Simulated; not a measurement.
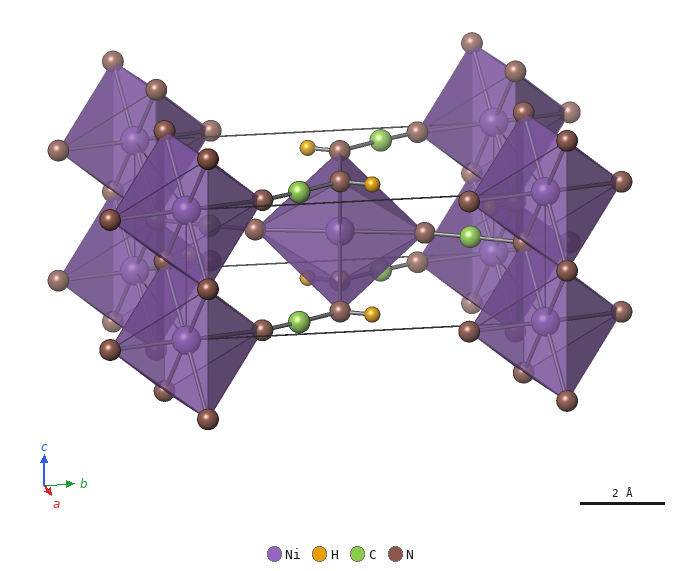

The structure as given in the input (polyhedral view of the cell of the calculation, seen slightly off an axis; polyhedra are completed across the faces of the cell).

## Run report: NiH2C2N4, geometry relaxation (part 1 of 3)

System: NiH2C2N4 (Pnnm, 18 atoms in the cell).
Method: DFT, PBE, plane-wave PAW, default files, scalar-relativistic, spin-polarised.

The structure derives from an entry of the Crystallography Open Database.

**Output**
```
Warning: output.stress: scf.convergence.dr2_threshold = 1e-7 eV (the SCF's general default) is looser than the 1.8e-9 eV advised for a printed stress (1e-10 eV for each atom of the cell: 18). What an SCF threshold leaves in a stress goes as its square root, and in the free energy as the threshold itself, and one threshold admits the most on a small cell: of the crystals measured, under no hybrid functional and no lock of the moments, on runs that ended without the residual-converged pass, on stresses that held no estimate of that error, the worst erred by over 100 MPa in a component at 1e-7 eV an atom and by under 5 at 1e-10. Every solve of this run answers to scf.convergence.dr2_threshold, and the tensor of one is reported: a single SCF on the reported geometry and on this run's grids (its basis.xc_grid and basis.ecutrho_ratio typed), with scf.convergence.dr2_threshold at 1.8e-9 eV or tighter, prints it and tightens no other solve. Else set scf.convergence.dr2_threshold to 1.8e-9 eV or tighter. The threshold is an SCF's pass mark: one that does not reach it within its budget of iterations ends unconverged, or closes short of it on a stop that the run arms, and scf.convergence.dr2_threshold's page says what that costs each kind of run
Engine: dft, aarch64-unknown-linux-gnu
Pseudopotentials: kind: paw
Pseudopotential: Ni, paw, valence charge 18, recommended cutoff 420 eV (normal), Ni.paw
Pseudopotential: H, paw, valence charge 1, recommended cutoff 420 eV (normal), H.paw
Pseudopotential: C, paw, valence charge 4, recommended cutoff 420 eV (normal), C.paw
Pseudopotential: N, paw, valence charge 5, recommended cutoff 420 eV (normal), N.paw
Functional definition: PBE
  parameter kappa = 0.804
  parameter beta = 0.06672455060314922
  exchange = pbe_x(kappa = kappa, mu = beta*pi^2/3)
  correlation = pbe_c(beta = beta)
Crystal: 18 atoms, lattice volume = 182.866 Å³
Basis set: ecut = 420 eV, 3555 PW (Γ), exchange–correlation on 90×120×48 points (8 copies of the dense FFT grid, shifted against one another)
Bands: 68, of which v1, the nominal top of the filled ones, is band 48 counted from 1 (47 counted from 0)
Symmetry: 8 space group operations
Space group: Pnnm (ITA 58), of the structure as read, at distance tolerance 5.7e-5 Å
Magnetic group: BNS 58.393 (UNI 491), of the structure as read, at distance tolerance 5.7e-5 Å
k-points: 30 of 135
Non-local potential: Ni, projectors of the file, l = 0: 3, l = 1: 2, l = 2: 3, l = 3: 1
Non-local potential: H, projectors of the file, l = 0: 2, l = 1: 1
Non-local potential: C, projectors of the file, l = 0: 2, l = 1: 2, l = 2: 1
Non-local potential: N, projectors of the file, l = 0: 2, l = 1: 2, l = 2: 1
PAW form: soft (Blöchl's): semilocal exchange-correlation on the pseudo side does not see the compensation charge
PAW one-centre angular grid: Ni, 590 points (default); XC on 64 Gauss nodes
PAW one-centre angular grid: H, 110 points (default); XC on 64 Gauss nodes
PAW one-centre angular grid: C, 110 points (default); XC on 64 Gauss nodes
PAW one-centre angular grid: N, 110 points (default); XC on 64 Gauss nodes
Initial density: superposition of atomic densities (chi_scale 0.1, normalization cell, long waves kept (reshape's long-wave potential 0.21 eV rms))
Starting moments: Σ|m| = 4 μB on 2 of 18 sites
Initial wavefunctions: pseudopotential atomic-orbital guess
Functional: x = pbe(κ = 0.804, μ = 0.2195149727645171), c = pbe(β = 0.06672455060314922)
SCF iter   1: F=—  HF=-15822.190064 eV  |F-HF|=—  |Δ(HF+E_count)|=         —  Δρ=1.18e-1 (↑8.82e-2 ↓1.18e-1)  dr2=6.29e1  dr2_m=1.70e0  M=3.997 μB ∫|m|=4.009 μB  β_m=0.30  ethr=3.10e-3  ⟨swp⟩=6.0  Hψ=17752  notcnv=0  defer=25
Mixer restart at iter 1: flushing history
preconditioner: auto → Resta (q_TF=auto, 2.450 Å⁻¹)  ε∞=3.8  [insulator: Δε(μ)=0.132 eV  Ē_g=14.772 eV  σ=0.020 eV  W_gap=0.91  n_scr=52 (ndim 8)  ℏωp=24.6 eV  f_vac=0.041  D(μ)=0.16/eV (n_scr^D=0)  ε∞_Penn≈3.8]
spin=Collinear: Resta preconditioning applied to the charge; magnetization (m = ρ↑ − ρ↓) channel mixes plain (no charge-response kernel on spin).
SCF iter   2: F=—  HF=-15813.983915 eV  |F-HF|=—  |Δ(HF+E_count)|=    8.21e0  Δρ=5.25e-2 (↑4.61e-2 ↓5.25e-2)  dr2=1.46e1  dr2_m=4.24e-1  M=4.000 μB ∫|m|=4.078 μB  β_m=0.39  ethr=3.10e-3  ⟨swp⟩=3.0  Hψ=9280  notcnv=0  defer=678
SCF iter   3: F=—  HF=-15810.507700 eV  |F-HF|=—  |Δ(HF+E_count)|=    3.48e0  Δρ=2.99e-2 (↑2.12e-2 ↓2.99e-2)  dr2=4.22e0  dr2_m=1.45e-1  M=4.000 μB ∫|m|=4.114 μB  β_m=0.45  ethr=3.10e-3  ⟨swp⟩=2.1  Hψ=7356  notcnv=0  defer=865
SCF iter   4: F=—  HF=-15809.717109 eV  |F-HF|=—  |Δ(HF+E_count)|=   7.91e-1  Δρ=8.60e-3 (↑8.42e-3 ↓8.60e-3)  dr2=4.19e-1  dr2_m=6.72e-3  M=4.000 μB ∫|m|=4.172 μB  β_m=0.53  ethr=3.10e-3  ⟨swp⟩=3.0  Hψ=6908  notcnv=0  defer=864
SCF iter   5: F=—  HF=-15809.646282 eV  |F-HF|=—  |Δ(HF+E_count)|=   7.08e-2  Δρ=3.78e-3 (↑2.76e-3 ↓3.78e-3)  dr2=7.67e-2  dr2_m=1.10e-3  M=4.000 μB ∫|m|=4.199 μB  β_m=0.69  ethr=4.37e-4  ⟨swp⟩=2.9  Hψ=7123  notcnv=0  defer=855
SCF iter   6: F=—  HF=-15809.675607 eV  |F-HF|=—  |Δ(HF+E_count)|=         —  Δρ=3.93e-3 (↑1.90e-3 ↓3.93e-3)  dr2=4.39e-2  dr2_m=2.91e-3  M=4.000 μB ∫|m|=4.212 μB  β_m=0.69  ethr=7.99e-5  ⟨swp⟩=2.0  Hψ=6121  notcnv=0  defer=855
Mixer restart at iter 6: flushing history
SCF iter   7: F=—  HF=-15809.691581 eV  |F-HF|=—  |Δ(HF+E_count)|=   1.60e-2  Δρ=2.87e-3 (↑2.58e-3 ↓2.87e-3)  dr2=3.32e-2  dr2_m=1.08e-4  M=4.000 μB ∫|m|=4.208 μB  β_m=0.55  ethr=4.58e-5  ⟨swp⟩=2.8  Hψ=7440  notcnv=0  defer=855
SCF iter   8: F=—  HF=-15809.682934 eV  |F-HF|=—  |Δ(HF+E_count)|=   8.65e-3  Δρ=1.35e-3 (↑6.45e-4 ↓1.35e-3)  dr2=5.70e-3  dr2_m=3.56e-4  M=4.000 μB ∫|m|=4.211 μB  β_m=0.59  ethr=3.45e-5  ⟨swp⟩=2.5  Hψ=7943  notcnv=0  defer=869
SCF iter   9: F=—  HF=-15809.685311 eV  |F-HF|=—  |Δ(HF+E_count)|=   2.38e-3  Δρ=2.26e-4 (↑2.26e-4 ↓2.24e-4)  dr2=5.88e-4  dr2_m=8.14e-6  M=4.000 μB ∫|m|=4.210 μB  β_m=0.66  ethr=5.94e-6  ⟨swp⟩=2.6  Hψ=6366  notcnv=0  defer=869
SCF iter  10: F=—  HF=-15809.686192 eV  |F-HF|=—  |Δ(HF+E_count)|=   8.81e-4  Δρ=1.58e-4 (↑9.58e-5 ↓1.58e-4)  dr2=1.35e-4  dr2_m=2.71e-6  M=4.000 μB ∫|m|=4.210 μB  β_m=0.83  ethr=6.12e-7  ⟨swp⟩=2.1  Hψ=6031  notcnv=0  defer=869
SCF iter  11: F=—  HF=-15809.686331 eV  |F-HF|=—  |Δ(HF+E_count)|=   1.39e-4  Δρ=3.94e-5 (↑2.32e-5 ↓3.94e-5)  dr2=5.74e-6  dr2_m=2.29e-7  M=4.000 μB ∫|m|=4.210 μB  β_m=0.80  ethr=1.40e-7  ⟨swp⟩=2.0  Hψ=6197  notcnv=0  defer=869
SCF iter  12: F=-15809.686334 eV  HF=-15809.686336 eV  |F-HF|=2.38e-6  |Δ(HF+E_count)|=   5.31e-6  Δρ=3.93e-5 (↑1.57e-5 ↓3.93e-5)  dr2=4.14e-6  dr2_m=2.72e-7  M=4.000 μB ∫|m|=4.210 μB  ethr=5.98e-9  ⟨swp⟩=2.0  Hψ=12820  notcnv=0
SCF 1 converged in 12 iterations: F = -15809.686334 eV  dr2 = 4.14e-6
  greatest PAW one-centre occupation: 1.002 electrons in one spin orbital (limit 2), on the Ni atom at site 0 (counted from 0), in its partial waves of l = 1
relax step   1: F+E_penalty+E_count = -15809.68633357 eV  Δ(F+E_penalty+E_count) = +0.000e0 eV  max|allowed force component| = 1.682e1 eV/Å  Δτ_max = 0.0000 Å  (12 SCF iters, dr2 threshold 1.00e-5 eV, accepted)
Initial density: handed on by an earlier stage of this run
Starting moments: Σ|m| = 4 μB on 2 of 18 sites; this step starts from the density that it was given
Initial wavefunctions: those handed on with the density
iter 1 solved again at ethr=1.33e-3 eV; its pass at ethr=3.10e-3 eV (dr2=1.28e0 eV) is discarded
SCF iter   1: F=—  HF=-15815.215703 eV  |F-HF|=—  |Δ(HF+E_count)|=         —  Δρ=1.99e-2 (↑1.99e-2 ↓1.96e-2)  dr2=1.33e0  dr2_m=2.06e-3  M=4.000 μB ∫|m|=4.216 μB  β_m=0.30  ethr=1.33e-3  ⟨swp⟩=1.0  Hψ=16707  notcnv=0  defer=567
preconditioner: auto → Resta (q_TF=auto, 2.450 Å⁻¹)  ε∞=4.4  [insulator: Δε(μ)=1.098 eV  Ē_g=13.313 eV  σ=0.020 eV  W_gap=1.00  n_scr=52 (ndim 8)  ℏωp=24.6 eV  f_vac=0.103  D(μ)=0.00/eV (n_scr^D=0)  ε∞_Penn≈4.4]
spin=Collinear: Resta preconditioning applied to the charge; magnetization (m = ρ↑ − ρ↓) channel mixes plain (no charge-response kernel on spin).
SCF iter   2: F=—  HF=-15815.477762 eV  |F-HF|=—  |Δ(HF+E_count)|=   2.62e-1  Δρ=1.31e-2 (↑1.31e-2 ↓1.31e-2)  dr2=5.37e-1  dr2_m=7.43e-4  M=4.000 μB ∫|m|=4.218 μB  β_m=0.56  ethr=1.33e-3  ⟨swp⟩=2.0  Hψ=5370  notcnv=0  defer=855
SCF iter   3: F=—  HF=-15815.631379 eV  |F-HF|=—  |Δ(HF+E_count)|=   1.54e-1  Δρ=1.99e-3 (↑1.99e-3 ↓1.96e-3)  dr2=1.16e-2  dr2_m=7.26e-5  M=4.000 μB ∫|m|=4.217 μB  β_m=0.62  ethr=5.59e-4  ⟨swp⟩=2.0  Hψ=6432  notcnv=0  defer=878
SCF iter   4: F=—  HF=-15815.633539 eV  |F-HF|=—  |Δ(HF+E_count)|=   2.16e-3  Δρ=8.50e-4 (↑5.64e-4 ↓8.50e-4)  dr2=1.99e-3  dr2_m=8.57e-5  M=4.000 μB ∫|m|=4.216 μB  β_m=0.66  ethr=1.21e-5  ⟨swp⟩=2.0  Hψ=6861  notcnv=0  defer=874
SCF iter   5: F=—  HF=-15815.633758 eV  |F-HF|=—  |Δ(HF+E_count)|=   2.19e-4  Δρ=6.29e-4 (↑5.18e-4 ↓6.29e-4)  dr2=1.59e-3  dr2_m=1.02e-5  M=4.000 μB ∫|m|=4.218 μB  β_m=0.54  ethr=2.07e-6  ⟨swp⟩=2.1  Hψ=7341  notcnv=0  defer=874
SCF iter   6: F=—  HF=-15815.633443 eV  |F-HF|=—  |Δ(HF+E_count)|=   3.16e-4  Δρ=1.51e-4 (↑1.51e-4 ↓1.44e-4)  dr2=1.24e-4  dr2_m=8.26e-7  M=4.000 μB ∫|m|=4.218 μB  β_m=0.68  ethr=1.65e-6  ⟨swp⟩=2.0  Hψ=4975  notcnv=0  defer=868
SCF iter   7: F=-15815.633476 eV  HF=-15815.633474 eV  |F-HF|=2.49e-6  |Δ(HF+E_count)|=   3.14e-5  Δρ=3.93e-5 (↑3.93e-5 ↓3.60e-5)  dr2=8.91e-6  dr2_m=1.45e-7  M=4.000 μB ∫|m|=4.218 μB  ethr=1.04e-7  ⟨swp⟩=2.3  Hψ=13521  notcnv=0
SCF 2 converged in 7 iterations: F = -15815.633476 eV  dr2 = 8.91e-6
[... from here on the iterations of each SCF are left out, up to the last one ...]
relax step   2: F+E_penalty+E_count = -15815.63347642 eV  Δ(F+E_penalty+E_count) = -5.947e0 eV  max|allowed force component| = 2.350e0 eV/Å  Δτ_max = 0.1748 Å  (7 SCF iters, dr2 threshold 1.00e-4 eV, accepted)
preconditioner: auto → Resta (q_TF=auto, 2.450 Å⁻¹)  ε∞=4.4  [insulator: Δε(μ)=1.043 eV  Ē_g=13.357 eV  σ=0.020 eV  W_gap=1.00  n_scr=52 (ndim 8)  ℏωp=24.6 eV  f_vac=0.107  D(μ)=0.00/eV (n_scr^D=0)  ε∞_Penn≈4.4]
spin=Collinear: Resta preconditioning applied to the charge; magnetization (m = ρ↑ − ρ↓) channel mixes plain (no charge-response kernel on spin).
SCF 3 converged in 5 iterations: F = -15815.823481 eV  dr2 = 6.58e-6
relax step   3: F+E_penalty+E_count = -15815.82348096 eV  Δ(F+E_penalty+E_count) = -1.900e-1 eV  max|allowed force component| = 5.016e-1 eV/Å  Δτ_max = 0.0473 Å  (5 SCF iters, dr2 threshold 1.00e-4 eV, accepted)
preconditioner: auto → Resta (q_TF=auto, 2.450 Å⁻¹)  ε∞=4.4  [insulator: Δε(μ)=1.053 eV  Ē_g=13.349 eV  σ=0.020 eV  W_gap=1.00  n_scr=52 (ndim 8)  ℏωp=24.6 eV  f_vac=0.107  D(μ)=0.00/eV (n_scr^D=0)  ε∞_Penn≈4.4]
spin=Collinear: Resta preconditioning applied to the charge; magnetization (m = ρ↑ − ρ↓) channel mixes plain (no charge-response kernel on spin).
SCF 4 converged in 6 iterations: F = -15815.843346 eV  dr2 = 1.96e-6
relax step   4: F+E_penalty+E_count = -15815.84334586 eV  Δ(F+E_penalty+E_count) = -1.986e-2 eV  max|allowed force component| = 1.218e-1 eV/Å  Δτ_max = 0.0247 Å  (6 SCF iters, dr2 threshold 1.57e-5 eV, accepted)
preconditioner: auto → Resta (q_TF=auto, 2.450 Å⁻¹)  ε∞=4.4  [insulator: Δε(μ)=1.053 eV  Ē_g=13.343 eV  σ=0.020 eV  W_gap=1.00  n_scr=52 (ndim 8)  ℏωp=24.6 eV  f_vac=0.107  D(μ)=0.00/eV (n_scr^D=0)  ε∞_Penn≈4.4]
spin=Collinear: Resta preconditioning applied to the charge; magnetization (m = ρ↑ − ρ↓) channel mixes plain (no charge-response kernel on spin).
SCF 5 converged in 8 iterations: F = -15815.847219 eV  dr2 = 7.15e-8
relax step   5: F+E_penalty+E_count = -15815.84721894 eV  Δ(F+E_penalty+E_count) = -3.873e-3 eV  max|allowed force component| = 5.946e-2 eV/Å  Δτ_max = 0.0173 Å  (8 SCF iters, dr2 threshold 9.27e-7 eV, accepted)
preconditioner: auto → Resta (q_TF=auto, 2.450 Å⁻¹)  ε∞=4.4  [insulator: Δε(μ)=1.044 eV  Ē_g=13.347 eV  σ=0.020 eV  W_gap=1.00  n_scr=52 (ndim 8)  ℏωp=24.6 eV  f_vac=0.108  D(μ)=0.00/eV (n_scr^D=0)  ε∞_Penn≈4.4]
spin=Collinear: Resta preconditioning applied to the charge; magnetization (m = ρ↑ − ρ↓) channel mixes plain (no charge-response kernel on spin).
SCF 6 converged in 7 iterations: F = -15815.848010 eV  dr2 = 1.40e-8
relax step   6: F+E_penalty+E_count = -15815.84801029 eV  Δ(F+E_penalty+E_count) = -7.913e-4 eV  max|allowed force component| = 3.342e-2 eV/Å  Δτ_max = 0.0086 Å  (7 SCF iters, accepted)
preconditioner: auto → Resta (q_TF=auto, 2.450 Å⁻¹)  ε∞=4.4  [insulator: Δε(μ)=1.044 eV  Ē_g=13.353 eV  σ=0.020 eV  W_gap=1.00  n_scr=52 (ndim 8)  ℏωp=24.6 eV  f_vac=0.109  D(μ)=0.00/eV (n_scr^D=0)  ε∞_Penn≈4.4]
spin=Collinear: Resta preconditioning applied to the charge; magnetization (m = ρ↑ − ρ↓) channel mixes plain (no charge-response kernel on spin).
SCF 7 converged in 7 iterations: F = -15815.848392 eV  dr2 = 2.30e-8
relax step   7: F+E_penalty+E_count = -15815.84839183 eV  Δ(F+E_penalty+E_count) = -3.815e-4 eV  max|allowed force component| = 2.049e-2 eV/Å  Δτ_max = 0.0077 Å  (7 SCF iters, accepted)
SCF iter   1: F=—  HF=-15815.848427 eV  |F-HF|=—  |Δ(HF+E_count)|=         —  Δρ=7.25e-5 (↑7.25e-5 ↓6.84e-5)  dr2=1.24e-5  dr2_m=4.18e-7  M=4.000 μB ∫|m|=4.228 μB  β_m=0.65  ethr=3.16e-7  ⟨swp⟩=2.1  Hψ=7692  notcnv=0  defer=875
preconditioner: auto → Resta (q_TF=auto, 2.450 Å⁻¹)  ε∞=4.4  [insulator: Δε(μ)=1.042 eV  Ē_g=13.353 eV  σ=0.020 eV  W_gap=1.00  n_scr=52 (ndim 8)  ℏωp=24.6 eV  f_vac=0.109  D(μ)=0.00/eV (n_scr^D=0)  ε∞_Penn≈4.4]
spin=Collinear: Resta preconditioning applied to the charge; magnetization (m = ρ↑ − ρ↓) channel mixes plain (no charge-response kernel on spin).
SCF iter   2: F=—  HF=-15815.848426 eV  |F-HF|=—  |Δ(HF+E_count)|=   1.33e-6  Δρ=2.89e-5 (↑2.75e-5 ↓2.89e-5)  dr2=1.93e-6  dr2_m=1.03e-7  M=4.000 μB ∫|m|=4.228 μB  β_m=0.65  ethr=1.29e-8  ⟨swp⟩=2.4  Hψ=6609  notcnv=0  defer=875
SCF iter   3: F=—  HF=-15815.848426 eV  |F-HF|=—  |Δ(HF+E_count)|=   7.54e-7  Δρ=1.29e-5 (↑1.29e-5 ↓1.26e-5)  dr2=6.03e-7  dr2_m=6.49e-9  M=4.000 μB ∫|m|=4.228 μB  β_m=0.54  ethr=2.01e-9  ⟨swp⟩=2.0  Hψ=6840  notcnv=0  defer=875
SCF iter   4: F=—  HF=-15815.848426 eV  |F-HF|=—  |Δ(HF+E_count)|=   2.50e-7  Δρ=4.99e-6 (↑2.89e-6 ↓4.99e-6)  dr2=5.41e-8  dr2_m=4.74e-9  M=4.000 μB ∫|m|=4.228 μB  β_m=0.72  ethr=6.28e-10  ⟨swp⟩=2.0  Hψ=6866  notcnv=0  defer=875
SCF iter   5: F=-15815.848426 eV  HF=-15815.848426 eV  |F-HF|=2.64e-8  |Δ(HF+E_count)|=   4.35e-8  Δρ=3.82e-6 (↑8.05e-7 ↓3.82e-6)  dr2=3.41e-8  dr2_m=4.47e-9  M=4.000 μB ∫|m|=4.228 μB  ethr=5.64e-11  ⟨swp⟩=2.0  Hψ=12343  notcnv=0
SCF 8 converged in 5 iterations: F = -15815.848426 eV  dr2 = 3.41e-8
relax step   8: F+E_penalty+E_count = -15815.84842613 eV  Δ(F+E_penalty+E_count) = -3.430e-5 eV  max|allowed force component| = 3.835e-3 eV/Å  Δτ_max = 0.0012 Å  (5 SCF iters, accepted)
```

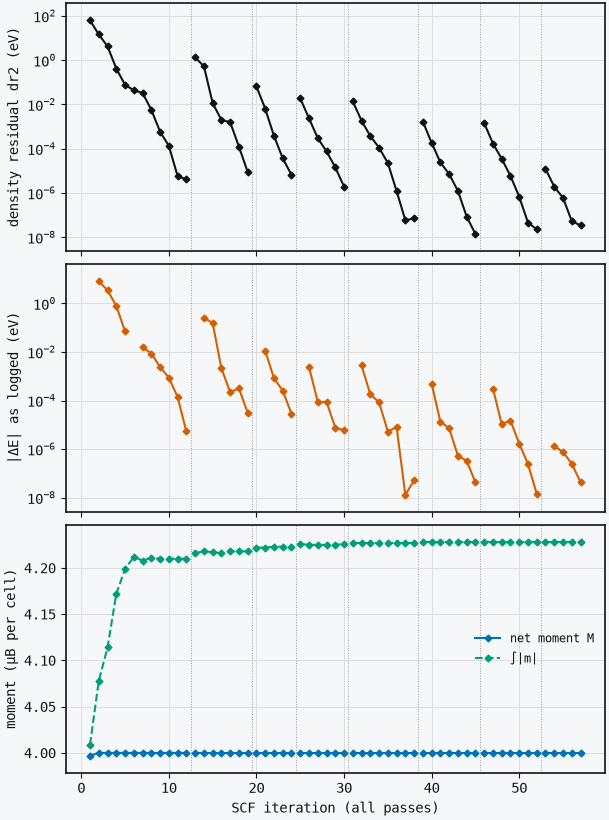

Convergence of the self-consistent field: density residual dr2, size of the energy change and magnetic moment against the SCF iteration. The dotted lines part the SCF passes of the relaxation: geometry steps, rejected trials and re-solves on a re-selected basis. The 8 passes take 5 to 12 iterations each, 57 in all. The net moment stays at 4.0 μB per cell.

The run behind this (18 atoms in its input) took 3.2 min on 2 threads of Arm Neoverse V2, with a peak memory of 0.93 GiB. The command was `dft run input.yaml --threads 2 --pin off --max-ram 5120MiB --backend cpu --events-out ev --progress --plain --runs-dir out`. The host was shared with other jobs. The program was a development build.
